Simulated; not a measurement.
## Run report: CH₇NSiTe, single-point calculation

The run: single-point calculation of CH₇NSiTe, multiplicity 5, SMILES C[Te][SiH2]N. Method and program: UKS wB97/x2c-TZVPPall.

Some settings of this run were made unusual or wrong on purpose. The geometry was changed on purpose from one at this level: PBE0-D4/def2-TZVP.

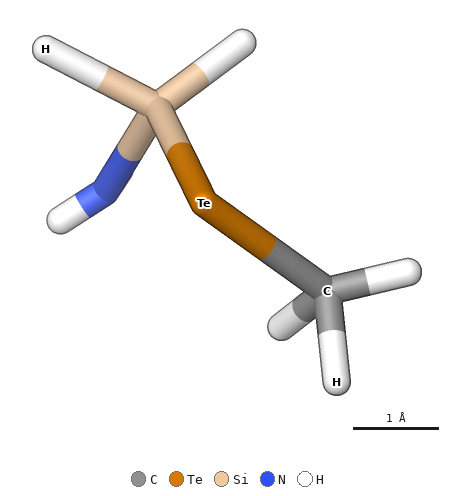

*The structure (stick view, seen at a tilt).*

Bond lengths as drawn: C–H 0.98 to 1.20 Å, C–Te 2.08 Å, H–N 0.63 to 0.77 Å, H–Si 1.35 to 1.50 Å, N–Si 1.86 Å and Si–Te 2.36 Å.

What the run reported:

- outcome: converged
- total energy: −195404.3300 eV
- ⟨S²⟩: 6.020
- SCF solution under orbital rotations: stable
- largest force (length of the vector): 70.871 eV/Å
- dipole moment: 4.38 D
- hardware: 4 threads of Arm Neoverse V2, 23 GiB of memory available, shared host
- wall time: 75 s (CPU time 4.9 min)
- peak memory: 1.5 GiB

A setting was made wrong on purpose: spin. The program still converged; that alone doesn't make its numbers results for the intended system.

Input:
```yaml
crystal:
  periodic: [false, false, false]
  atoms:
    - {symbol: C, position_ang: [-1.635644, 1.114709, -0.460493]}
    - {symbol: Te, position_ang: [-0.918760, 0.982013, 1.483174]}
    - {symbol: Si, position_ang: [0.360969, -0.892903, 0.851806]}
    - {symbol: N, position_ang: [1.659113, -0.655010, -0.460148]}
    - {symbol: H, position_ang: [-2.510631, 0.774788, -0.751025]}
    - {symbol: H, position_ang: [-1.860627, 2.267283, -0.685027]}
    - {symbol: H, position_ang: [-0.783246, 1.196172, -0.981255]}
    - {symbol: H, position_ang: [-0.398672, -1.930830, 0.458165]}
    - {symbol: H, position_ang: [1.362862, -1.154323, 1.931264]}
    - {symbol: H, position_ang: [1.800795, -1.257921, -0.921781]}
    - {symbol: H, position_ang: [2.187907, -0.316303, -0.455259]}
basis:
  gaussian: {orbitals: x2c-TZVPPall}
magnetization: {spin_polarized: true, initial_magnetization: 4}
hamiltonian: {xc: {name: wB97}}
output: {forces: true}
```

Launch command:
```bash
dft run in.yaml --threads 4 --pin off --events-out ev --progress --plain --max-ram 10444MiB
```

The program's output:
```
Functional definition: wB97
  name "wB97"
  cite "Chai & Head-Gordon, J. Chem. Phys. 128, 084106 (2008) doi:10.1063/1.2834918"
  cite "Becke, J. Chem. Phys. 107, 8554 (1997) doi:10.1063/1.475007"
  parameter omega = 0.4/bohr
  parameter cx1 = 1.13116
  parameter cx2 = -2.74915
  parameter cx3 = 12.0900
  parameter cx4 = -5.71642
  parameter css1 = -2.55352
  parameter css2 = 11.8926
  parameter css3 = -26.9452
  parameter css4 = 17.0927
  parameter cos1 = 3.99051
  parameter cos2 = -17.0066
  parameter cos3 = 1.07292
  parameter cos4 = 8.88211
  # The coefficients of nought are those of the uniform gas.
  exchange = spin_sum(e_x_unif_sr(omega)*poly(b97_u_x, 1, cx1, cx2, cx3, cx4)) + exact_x_lr(omega)
  correlation = spin_sum(e_c_pw_same_spin*poly(b97_u_same, 1, css1, css2, css3, css4))
      + integral(e_c_pw_opposite_spin*poly(b97_u_opposite, 1, cos1, cos2, cos3, cos4))
1551 factors; their error is unknown
458 factors; integrals over basis functions are off by at most 2.4e-5 eV
mean field evaluation 1: about -195388.9605 eV, gradient 6.0e1 eV
mean field evaluation 2: about -195365.9032 eV, gradient 8.5e1 eV
mean field evaluation 4: about -195403.5886 eV, gradient 7.3e0 eV
mean field evaluation 8: about -195404.0767 eV, gradient 1.4e0 eV
mean field evaluation 16: about -195404.3494 eV, gradient 2.9e-1 eV
mean field evaluation 32: about -195404.3300 eV, gradient 8.5e-4 eV
mean field -195404.33001702 eV, -7180.9766783134 hartree, gradient 2.5e-6 eV, S^2 6.019896; 6 other end points of the search recorded, 0 dependent functions left out
the calculation of the forces begins
reference -195404.33001276 eV, -7180.9766781569 hartree; 45, 41 occupied and 217, 221 virtual orbitals, 1551 factors
Total energy: -195404.33001276 eV, -7180.9766781569 hartree
Relativity: scalar
Atom 0 at    -1.635644     1.114709    -0.460493 Å, force    -0.154461     6.043153    -0.200340 eV/Å
Atom 1 at    -0.918760     0.982013     1.483174 Å, force    -0.357208     2.598882     4.935677 eV/Å
Atom 2 at     0.360969    -0.892903     0.851806 Å, force     0.534512     0.471558     1.400146 eV/Å
Atom 3 at     1.659113    -0.655010    -0.460148 Å, force   -60.306221   -20.593351    12.548542 eV/Å
Atom 4 at    -2.510631     0.774788    -0.751025 Å, force    -3.878626    -3.000236    -1.984501 eV/Å
Atom 5 at    -1.860627     2.267283    -0.685027 Å, force    -0.029769    -1.633854     1.421326 eV/Å
Atom 6 at    -0.783246     1.196172    -0.981255 Å, force     3.023277    -1.463857    -2.920139 eV/Å
Atom 7 at    -0.398672    -1.930830     0.458165 Å, force    -1.419479    -2.715050    -1.682112 eV/Å
Atom 8 at     1.362862    -1.154323     1.931264 Å, force     0.752944     0.309437    -0.255556 eV/Å
Atom 9 at     1.800795    -1.257921    -0.921781 Å, force     3.206346   -19.793836   -15.042946 eV/Å
Atom 10 at     2.187907    -0.316303    -0.455259 Å, force    58.628686    39.777154     1.779902 eV/Å
Dipole moment:     0.654993    -0.054653    -0.633136 e Å
```
